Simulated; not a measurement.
## Geometry relaxation of CH7ClOSi (part 1 of 2)

- system: CH7ClOSi
- method: RKS PBE0-D4/def2-TZVP

The geometry is a transition state displaced along its imaginary mode. The reaction was set up to form Si1–Cl7 and O2–H6 and to break Si1–O2 and H6–Cl7 (atoms counted from 1 in the order of the input); sticks are drawn by distance alone. Figures and captions count atoms from 1; the log counts them from 0 in places.

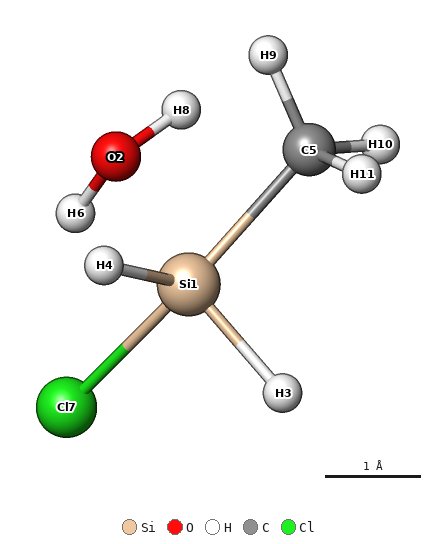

**Figure 1.** The starting structure (ball-and-stick view, seen at a tilt; atoms are numbered from 1 in the order of the input). Bond lengths as drawn: Cl–Si 2.16 Å, C–H 1.09 to 1.10 Å, C–Si 1.91 Å, H–O 0.96 to 0.97 Å and H–Si 1.48 to 1.52 Å.

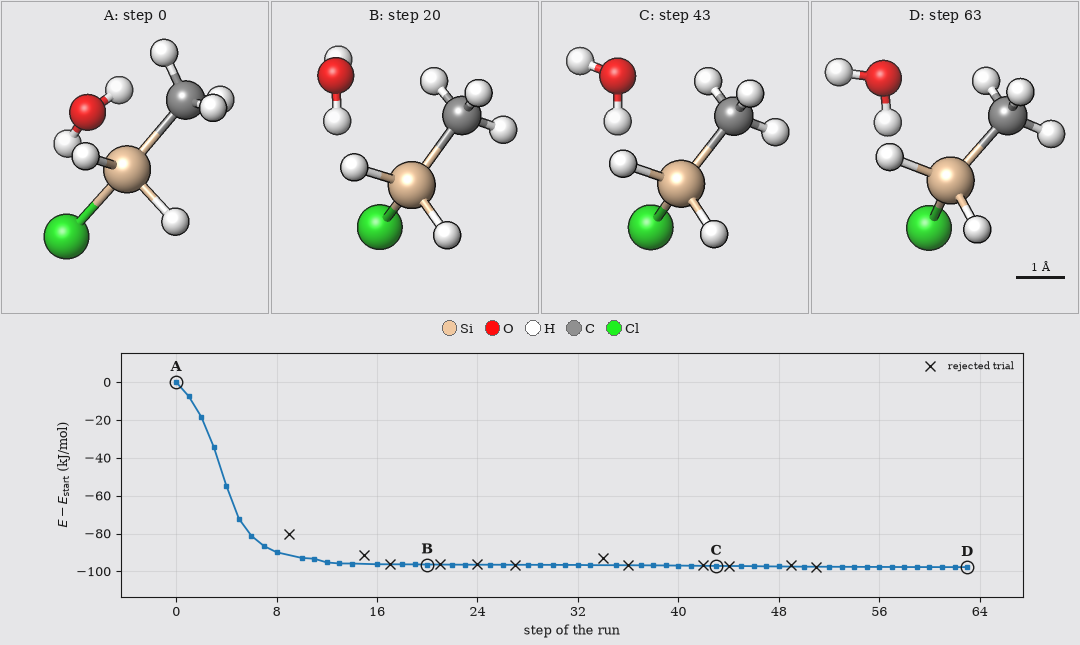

**Figure 2.** Frames of the relaxation (ball-and-stick view, seen at a tilt) above the curves, on which the letters mark them (the first geometry is step 0 here and step 1 in the log).

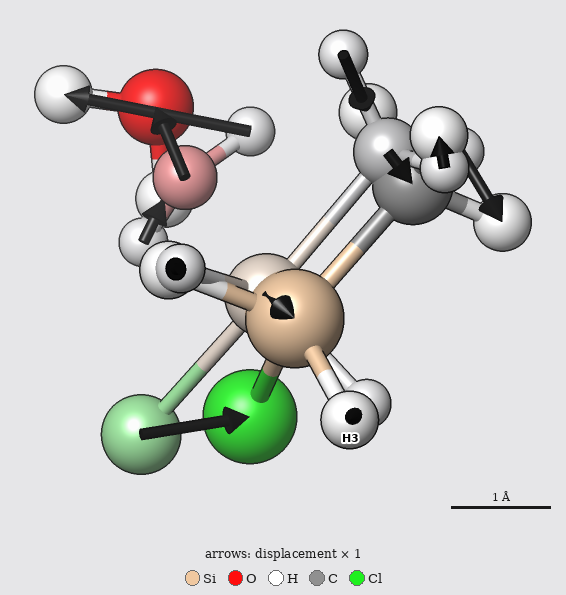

**Figure 3.** Start (faint) and end (solid) with the displacements as black arrows, at true length (ball-and-stick view, seen at a tilt). The two geometries are laid on each other by the best rigid fit. The largest move after the best rigid fit is that of H8, 1.95 Å. By element the largest moves are H 1.95 Å, Cl 1.19 Å, O 0.89 Å, Si 0.52 Å, C 0.42 Å. Among the contacts that change: Si1–Cl7 2.159 → 2.080 Å, Si1–C5 1.913 → 1.851 Å, Si1–H3 1.519 → 1.484 Å, O2–H6 0.972 → 0.963 Å. Among the angles that change: C5–Si1–Cl7 153.2° → 110.0°, H3–Si1–Cl7 89.5° → 105.5°, H3–Si1–C5 96.7° → 112.4°. Over 63 geometry steps the energy falls by 97.8 kJ/mol. The largest force component goes from 0.8 to 0.0047 eV/Å. The line search rejected the trial steps at points 9, 15, 17, 21, 24, 27, 34, 36 and more (counted from 0) and went back. (Atoms are counted from 1 in the order of the input.)

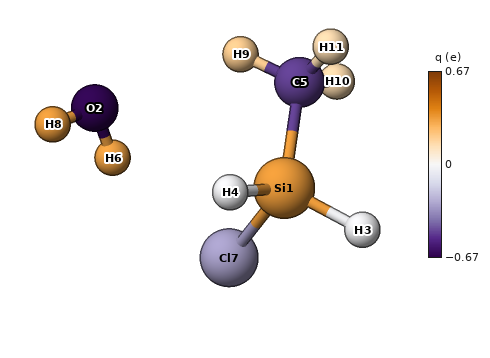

**Figure 4.** Mulliken charges, as the colour of each atom (ball-and-stick view, seen at a tilt; atoms are numbered from 1 in the order of the input). By element: Si +0.33, O −0.64, H −0.02 to +0.33, C −0.49 and Cl −0.29 e.

The input that produced these results follows, with the program's output.

## The input
```yaml
crystal:
  periodic: [false, false, false]
  atoms:
    - {symbol: Si, position_ang: [-0.386019, 0.407258, -0.670875]}
    - {symbol: O, position_ang: [1.252109, 0.742978, 0.653411]}
    - {symbol: H, position_ang: [-0.755194, -0.369840, -1.922505]}
    - {symbol: H, position_ang: [-1.387206, 1.425069, -0.266502]}
    - {symbol: C, position_ang: [-0.699324, -1.010683, 0.573745]}
    - {symbol: H, position_ang: [1.916241, 1.152124, 0.073103]}
    - {symbol: Cl, position_ang: [0.888525, 1.680492, -1.861391]}
    - {symbol: H, position_ang: [1.618286, -0.067648, 1.013301]}
    - {symbol: H, position_ang: [-0.721792, -0.711418, 1.626259]}
    - {symbol: H, position_ang: [-0.026851, -1.868923, 0.467323]}
    - {symbol: H, position_ang: [-1.698675, -1.379209, 0.314232]}
basis:
  gaussian: {orbitals: def2-TZVP}
hamiltonian: {xc: pbe0, dispersion: d4}
relax: {f_tol: 0.005, max_steps: 200}
```

Launch command:
```bash
dft run in.yaml --threads 4 --pin off --events-out ev --progress --plain --max-ram 9574MiB
```

## Log
```
Functional definition: PBE0
  name "PBE0"
  cite "Adamo & Barone, J. Chem. Phys. 110, 6158 (1999) doi:10.1063/1.478522"
  cite "Perdew, Burke & Ernzerhof, Phys. Rev. Lett. 77, 3865 (1996) doi:10.1103/PhysRevLett.77.3865"
  parent pbe
  parameter a = 0.25
  parameter kappa = 0.804
  parameter beta = 0.06672455060314922
  exchange = (1 - a)*pbe_x(kappa = kappa, mu = beta*pi^2/3) + a*exact_x
  correlation = pbe_c(beta = beta)
1175 factors; their error is unknown
mean field evaluation 1: about -23582.1637 eV, gradient 6.4e1 eV
mean field evaluation 2: about -23577.0842 eV, gradient 7.9e1 eV
mean field evaluation 4: about -23590.0385 eV, gradient 3.9e0 eV
mean field evaluation 8: about -23590.0716 eV, gradient 3.3e-2 eV
mean field evaluation 16: about -23590.1390 eV, gradient 5.1e-5 eV
mean field -23590.13898628 eV, -866.9216177752 hartree, gradient 5.1e-5 eV, S^2 0.000000; 0 other end points of the search recorded, 0 dependent functions left out
the calculation of the forces begins
reference -23590.13901691 eV, -866.9216189008 hartree; 26, 26 occupied and 152, 152 virtual orbitals, 1175 factors
relax step   1: F+E_penalty+E_count = -23590.32492207 eV  Δ(F+E_penalty+E_count) = +0.000e0 eV  max|allowed force component| = 7.983e-1 eV/Å  Δτ_max = 0.0000 Å  (27 SCF iters, accepted)
these checks for a lower state are left out or cut short: starts, cluster_reference, orbital_swaps, neighbouring_geometries, increment
1175 factors; their error is unknown
mean field -23590.21642513 eV, -866.9244636006 hartree, gradient 2.5e-5 eV, S^2 0.000000; 0 other end points of the search recorded, 0 dependent functions left out
[... from here on the field's lines of each further geometry are left out, up to the last ...]
relax step   2: F+E_penalty+E_count = -23590.40236071 eV  Δ(F+E_penalty+E_count) = -7.744e-2 eV  max|allowed force component| = 4.506e-1 eV/Å  Δτ_max = 0.1178 Å  (29 SCF iters, accepted)
relax step   3: F+E_penalty+E_count = -23590.51479841 eV  Δ(F+E_penalty+E_count) = -1.124e-1 eV  max|allowed force component| = 6.816e-1 eV/Å  Δτ_max = 0.1950 Å  (29 SCF iters, accepted)
relax step   4: F+E_penalty+E_count = -23590.68067769 eV  Δ(F+E_penalty+E_count) = -1.659e-1 eV  max|allowed force component| = 6.972e-1 eV/Å  Δτ_max = 0.1915 Å  (30 SCF iters, accepted)
relax step   5: F+E_penalty+E_count = -23590.89266212 eV  Δ(F+E_penalty+E_count) = -2.120e-1 eV  max|allowed force component| = 8.111e-1 eV/Å  Δτ_max = 0.1921 Å  (30 SCF iters, accepted)
relax step   6: F+E_penalty+E_count = -23591.07348046 eV  Δ(F+E_penalty+E_count) = -1.808e-1 eV  max|allowed force component| = 1.034e0 eV/Å  Δτ_max = 0.1948 Å  (30 SCF iters, accepted)
relax step   7: F+E_penalty+E_count = -23591.16719407 eV  Δ(F+E_penalty+E_count) = -9.371e-2 eV  max|allowed force component| = 1.119e0 eV/Å  Δτ_max = 0.1925 Å  (30 SCF iters, accepted)
relax step   8: F+E_penalty+E_count = -23591.22278963 eV  Δ(F+E_penalty+E_count) = -5.560e-2 eV  max|allowed force component| = 4.654e-1 eV/Å  Δτ_max = 0.1996 Å  (30 SCF iters, accepted)
relax step   9: F+E_penalty+E_count = -23591.25668202 eV  Δ(F+E_penalty+E_count) = -3.389e-2 eV  max|allowed force component| = 2.518e-1 eV/Å  Δτ_max = 0.1492 Å  (29 SCF iters, accepted)
relax step  10: F+E_penalty+E_count = -23591.15579967 eV  Δ(F+E_penalty+E_count) = +1.009e-1 eV  max|allowed force component| = 2.250e0 eV/Å  Δτ_max = 0.1951 Å  (36 SCF iters, rejected (line search))
relax step  11: F+E_penalty+E_count = -23591.28781917 eV  Δ(F+E_penalty+E_count) = -3.114e-2 eV  max|allowed force component| = 1.439e-1 eV/Å  Δτ_max = 0.0974 Å  (30 SCF iters, accepted)
relax step  12: F+E_penalty+E_count = -23591.29210823 eV  Δ(F+E_penalty+E_count) = -4.289e-3 eV  max|allowed force component| = 8.844e-1 eV/Å  Δτ_max = 0.0989 Å  (28 SCF iters, accepted)
relax step  13: F+E_penalty+E_count = -23591.31252344 eV  Δ(F+E_penalty+E_count) = -2.042e-2 eV  max|allowed force component| = 1.074e-1 eV/Å  Δτ_max = 0.1500 Å  (28 SCF iters, accepted)
relax step  14: F+E_penalty+E_count = -23591.31817538 eV  Δ(F+E_penalty+E_count) = -5.652e-3 eV  max|allowed force component| = 2.163e-1 eV/Å  Δτ_max = 0.1594 Å  (29 SCF iters, accepted)
relax step  15: F+E_penalty+E_count = -23591.31843817 eV  Δ(F+E_penalty+E_count) = -2.628e-4 eV  max|allowed force component| = 3.069e-1 eV/Å  Δτ_max = 0.0292 Å  (30 SCF iters, accepted)
relax step  16: F+E_penalty+E_count = -23591.27197152 eV  Δ(F+E_penalty+E_count) = +4.647e-2 eV  max|allowed force component| = 1.895e0 eV/Å  Δτ_max = 0.1964 Å  (29 SCF iters, rejected (line search))
relax step  17: F+E_penalty+E_count = -23591.32241747 eV  Δ(F+E_penalty+E_count) = -3.979e-3 eV  max|allowed force component| = 4.273e-2 eV/Å  Δτ_max = 0.0981 Å  (29 SCF iters, accepted)
relax step  18: F+E_penalty+E_count = -23591.31852589 eV  Δ(F+E_penalty+E_count) = +3.892e-3 eV  max|allowed force component| = 1.697e-1 eV/Å  Δτ_max = 0.0278 Å  (31 SCF iters, rejected (line search))
relax step  19: F+E_penalty+E_count = -23591.32287280 eV  Δ(F+E_penalty+E_count) = -4.553e-4 eV  max|allowed force component| = 1.946e-2 eV/Å  Δτ_max = 0.0135 Å  (31 SCF iters, accepted)
relax step  20: F+E_penalty+E_count = -23591.32319402 eV  Δ(F+E_penalty+E_count) = -3.212e-4 eV  max|allowed force component| = 1.562e-1 eV/Å  Δτ_max = 0.0500 Å  (30 SCF iters, accepted)
relax step  21: F+E_penalty+E_count = -23591.32383956 eV  Δ(F+E_penalty+E_count) = -6.455e-4 eV  max|allowed force component| = 1.448e-1 eV/Å  Δτ_max = 0.0548 Å  (30 SCF iters, accepted)
relax step  22: F+E_penalty+E_count = -23591.32092669 eV  Δ(F+E_penalty+E_count) = +2.913e-3 eV  max|allowed force component| = 5.665e-1 eV/Å  Δτ_max = 0.0691 Å  (29 SCF iters, rejected (line search))
relax step  23: F+E_penalty+E_count = -23591.32448242 eV  Δ(F+E_penalty+E_count) = -6.429e-4 eV  max|allowed force component| = 2.117e-2 eV/Å  Δτ_max = 0.0345 Å  (30 SCF iters, accepted)
relax step  24: F+E_penalty+E_count = -23591.32487822 eV  Δ(F+E_penalty+E_count) = -3.958e-4 eV  max|allowed force component| = 1.202e-2 eV/Å  Δτ_max = 0.0563 Å  (30 SCF iters, accepted)
relax step  25: F+E_penalty+E_count = -23591.32227478 eV  Δ(F+E_penalty+E_count) = +2.603e-3 eV  max|allowed force component| = 5.059e-1 eV/Å  Δτ_max = 0.0825 Å  (30 SCF iters, rejected (line search))
relax step  26: F+E_penalty+E_count = -23591.32495406 eV  Δ(F+E_penalty+E_count) = -7.584e-5 eV  max|allowed force component| = 4.389e-2 eV/Å  Δτ_max = 0.0412 Å  (30 SCF iters, accepted)
relax step  27: F+E_penalty+E_count = -23591.32521992 eV  Δ(F+E_penalty+E_count) = -2.659e-4 eV  max|allowed force component| = 9.395e-2 eV/Å  Δτ_max = 0.0260 Å  (31 SCF iters, accepted)
relax step  28: F+E_penalty+E_count = -23591.32508285 eV  Δ(F+E_penalty+E_count) = +1.371e-4 eV  max|allowed force component| = 1.948e-1 eV/Å  Δτ_max = 0.0329 Å  (29 SCF iters, rejected (line search))
relax step  29: F+E_penalty+E_count = -23591.32545661 eV  Δ(F+E_penalty+E_count) = -2.367e-4 eV  max|allowed force component| = 3.582e-2 eV/Å  Δτ_max = 0.0164 Å  (31 SCF iters, accepted)
relax step  30: F+E_penalty+E_count = -23591.32569226 eV  Δ(F+E_penalty+E_count) = -2.356e-4 eV  max|allowed force component| = 1.166e-2 eV/Å  Δτ_max = 0.0316 Å  (30 SCF iters, accepted)
relax step  31: F+E_penalty+E_count = -23591.32580916 eV  Δ(F+E_penalty+E_count) = -1.169e-4 eV  max|allowed force component| = 1.323e-1 eV/Å  Δτ_max = 0.0463 Å  (29 SCF iters, accepted)
relax step  32: F+E_penalty+E_count = -23591.32613573 eV  Δ(F+E_penalty+E_count) = -3.266e-4 eV  max|allowed force component| = 9.433e-2 eV/Å  Δτ_max = 0.0278 Å  (30 SCF iters, accepted)
relax step  33: F+E_penalty+E_count = -23591.32616099 eV  Δ(F+E_penalty+E_count) = -2.526e-5 eV  max|allowed force component| = 1.797e-1 eV/Å  Δτ_max = 0.0464 Å  (29 SCF iters, accepted)
relax step  34: F+E_penalty+E_count = -23591.32740169 eV  Δ(F+E_penalty+E_count) = -1.241e-3 eV  max|allowed force component| = 1.129e-2 eV/Å  Δτ_max = 0.0697 Å  (29 SCF iters, accepted)
relax step  35: F+E_penalty+E_count = -23591.29051391 eV  Δ(F+E_penalty+E_count) = +3.689e-2 eV  max|allowed force component| = 1.196e0 eV/Å  Δτ_max = 0.0315 Å  (29 SCF iters, rejected (line search))
relax step  36: F+E_penalty+E_count = -23591.32759260 eV  Δ(F+E_penalty+E_count) = -1.909e-4 eV  max|allowed force component| = 8.902e-3 eV/Å  Δτ_max = 0.0158 Å  (31 SCF iters, accepted)
relax step  37: F+E_penalty+E_count = -23591.32401867 eV  Δ(F+E_penalty+E_count) = +3.574e-3 eV  max|allowed force component| = 5.145e-1 eV/Å  Δτ_max = 0.0976 Å  (29 SCF iters, rejected (line search))
relax step  38: F+E_penalty+E_count = -23591.32822599 eV  Δ(F+E_penalty+E_count) = -6.334e-4 eV  max|allowed force component| = 2.162e-2 eV/Å  Δτ_max = 0.0488 Å  (30 SCF iters, accepted)
relax step  39: F+E_penalty+E_count = -23591.32855994 eV  Δ(F+E_penalty+E_count) = -3.339e-4 eV  max|allowed force component| = 1.529e-1 eV/Å  Δτ_max = 0.0490 Å  (30 SCF iters, accepted)
relax step  40: F+E_penalty+E_count = -23591.32906791 eV  Δ(F+E_penalty+E_count) = -5.080e-4 eV  max|allowed force component| = 2.052e-1 eV/Å  Δτ_max = 0.0626 Å  (30 SCF iters, accepted)
relax step  41: F+E_penalty+E_count = -23591.32968965 eV  Δ(F+E_penalty+E_count) = -6.217e-4 eV  max|allowed force component| = 1.324e-1 eV/Å  Δτ_max = 0.0120 Å  (31 SCF iters, accepted)
relax step  42: F+E_penalty+E_count = -23591.33058470 eV  Δ(F+E_penalty+E_count) = -8.950e-4 eV  max|allowed force component| = 8.574e-2 eV/Å  Δτ_max = 0.0569 Å  (29 SCF iters, accepted)
relax step  43: F+E_penalty+E_count = -23591.32886978 eV  Δ(F+E_penalty+E_count) = +1.715e-3 eV  max|allowed force component| = 4.251e-1 eV/Å  Δτ_max = 0.0848 Å  (29 SCF iters, rejected (line search))
relax step  44: F+E_penalty+E_count = -23591.33160527 eV  Δ(F+E_penalty+E_count) = -1.021e-3 eV  max|allowed force component| = 3.839e-2 eV/Å  Δτ_max = 0.0424 Å  (30 SCF iters, accepted)
relax step  45: F+E_penalty+E_count = -23591.33099875 eV  Δ(F+E_penalty+E_count) = +6.065e-4 eV  max|allowed force component| = 3.619e-1 eV/Å  Δτ_max = 0.0976 Å  (30 SCF iters, rejected (line search))
relax step  46: F+E_penalty+E_count = -23591.33231788 eV  Δ(F+E_penalty+E_count) = -7.126e-4 eV  max|allowed force component| = 6.330e-2 eV/Å  Δτ_max = 0.0488 Å  (30 SCF iters, accepted)
relax step  47: F+E_penalty+E_count = -23591.33290152 eV  Δ(F+E_penalty+E_count) = -5.836e-4 eV  max|allowed force component| = 1.405e-1 eV/Å  Δτ_max = 0.0488 Å  (30 SCF iters, accepted)
relax step  48: F+E_penalty+E_count = -23591.33409259 eV  Δ(F+E_penalty+E_count) = -1.191e-3 eV  max|allowed force component| = 3.058e-2 eV/Å  Δτ_max = 0.0750 Å  (29 SCF iters, accepted)
relax step  49: F+E_penalty+E_count = -23591.33458054 eV  Δ(F+E_penalty+E_count) = -4.880e-4 eV  max|allowed force component| = 2.179e-2 eV/Å  Δτ_max = 0.0420 Å  (30 SCF iters, accepted)
```

The PBE0-D4/def2-TZVP run behind this (11 atoms in its input) took 2.9 min (wall time) on 4 threads of Arm Neoverse V1. The host was shared, and the program was a development build.
